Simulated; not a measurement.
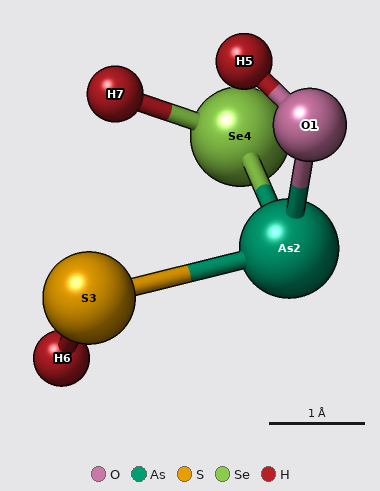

*The input geometry (ball-and-stick view, seen at a tilt; atoms are numbered from 1 in the order of the input).*

# Run report: AsH3SeSO, single-point calculation

The run: single-point calculation of AsH3SeSO. Method and program: RKS r2SCANh-d3bjatm/ANO-RCC-VTZP.

The geometry comes from this level: PBE0-D4/def2-TZVP. Figures and captions count atoms from 1; the log counts them from 0 in places.

## Input
```yaml
crystal:
  periodic: [false, false, false]
  atoms:
    - {symbol: O, position_ang: [-1.472285, 0.401485, -1.202524]}
    - {symbol: As, position_ang: [0.239279, 0.764106, -0.899530]}
    - {symbol: S, position_ang: [-0.018333, 1.183868, 1.306677]}
    - {symbol: Se, position_ang: [1.247814, -1.407862, -0.743410]}
    - {symbol: H, position_ang: [-1.810966, -0.290296, -0.623302]}
    - {symbol: H, position_ang: [1.284889, 1.013581, 1.585808]}
    - {symbol: H, position_ang: [0.590801, -1.732882, 0.530481]}
basis:
  gaussian: {orbitals: ANO-RCC-VTZP, final_grid: {core_spheres: 5, valence_spheres: 4, degree: 11}}
hamiltonian: {xc: {name: r2SCANh}, dispersion: d3bjatm}
output: {forces: true}
```

Run as:
```bash
dft run in.yaml --threads 4 --pin off --events-out ev --progress --plain --max-ram 10444MiB
```

## Log
```
Functional definition: r2SCANh
  name "r2SCANh"
  cite "Bursch, Neugebauer, Ehlert & Grimme, J. Chem. Phys. 156, 134105 (2022) doi:10.1063/5.0086040"
  cite "Furness, Kaplan, Ning, Perdew & Sun, J. Phys. Chem. Lett. 11, 8208 (2020) doi:10.1021/acs.jpclett.0c02405"
  cite "Furness, Kaplan, Ning, Perdew & Sun, J. Phys. Chem. Lett. 11, 9248 (2020) doi:10.1021/acs.jpclett.0c03077"
  parent r2scan
  parameter a = 0.1
  parameter k0 = 0.174
  parameter k1 = 0.065
  parameter a1 = 4.9479
  exchange = (1 - a)*r2scan_x(k0 = k0, k1 = k1, a1 = a1) + a*exact_x
  correlation = r2scan_c
1624 factors; their error is unknown
mean field evaluation 1: about -140596.6058 eV, gradient 5.7e1 eV
mean field evaluation 2: about -140564.4688 eV, gradient 1.3e2 eV
mean field evaluation 4: about -140601.7564 eV, gradient 1.0e1 eV
mean field evaluation 8: about -140602.0729 eV, gradient 8.0e-1 eV
mean field evaluation 16: about -140602.2055 eV, gradient 3.0e-4 eV
mean field -140602.20551040 eV, -5167.0357489092 hartree, gradient 2.8e-5 eV, S^2 0.000000; 0 other end points of the search recorded, 0 dependent functions left out
the calculation of the forces begins
reference -140602.20552894 eV, -5167.0357495906 hartree; 47, 47 occupied and 145, 145 virtual orbitals, 1624 factors
Total energy: -140602.27204559 eV, -5167.0381940326 hartree
Relativity: scalar
Atom 0 at    -1.472285     0.401485    -1.202524 Å, force    -0.111881    -0.057450     0.065769 eV/Å
Atom 1 at     0.239279     0.764106    -0.899530 Å, force     0.132775     0.087511    -0.205562 eV/Å
Atom 2 at    -0.018333     1.183868     1.306677 Å, force    -0.016473    -0.052189     0.159449 eV/Å
Atom 3 at     1.247814    -1.407862    -0.743410 Å, force    -0.084179    -0.101462     0.179723 eV/Å
Atom 4 at    -1.810966    -0.290296    -0.623302 Å, force     0.019248     0.036244    -0.043717 eV/Å
Atom 5 at     1.284889     1.013581     1.585808 Å, force    -0.021704     0.028318    -0.013210 eV/Å
Atom 6 at     0.590801    -1.732882     0.530481 Å, force     0.082212     0.059027    -0.142451 eV/Å
Dipole moment:     0.114409    -0.101989     0.158383 e Å
```

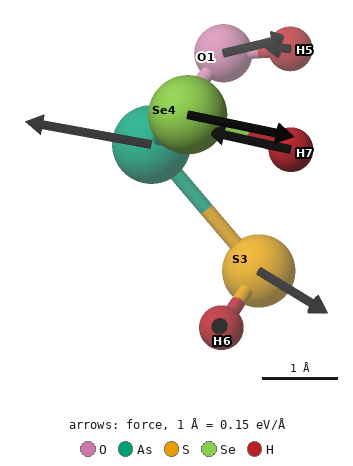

*Forces on the atoms as black arrows (ball-and-stick view, seen at an oblique angle; atoms are numbered from 1 in the order of the input).*

The largest act on As2 (0.26 eV/Å); Se4 (0.22 eV/Å); H7 (0.17 eV/Å); S3 (0.17 eV/Å), among others. The geometry is not a stationary point of this energy.

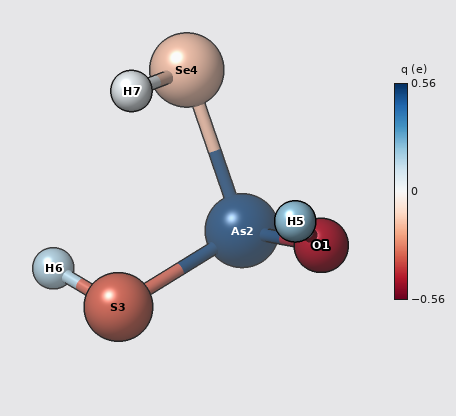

*Mulliken charges, as the colour of each atom (ball-and-stick view, seen at a tilt; atoms are numbered from 1 in the order of the input; Mulliken charges depend strongly on the basis).*

By element: O −0.46, As +0.53, S −0.34, Se −0.18 and H +0.04 to +0.21 e.

## Summary

| quantity | value |
| --- | --- |
| outcome | converged |
| total energy | −140602.2720 eV |
| mean-field energy | −140602.2055 eV |
| dispersion energy | −0.0665 eV |
| SCF solution under orbital rotations | stable |
| largest force (length of the vector) | 0.260 eV/Å |
| dipole moment | 1.06 D |
| hardware | 4 threads of Arm Neoverse V1, 23 GiB of memory available, shared host |
| wall time | 11 s (CPU time 39 s) |
| peak memory | 0.85 GiB |
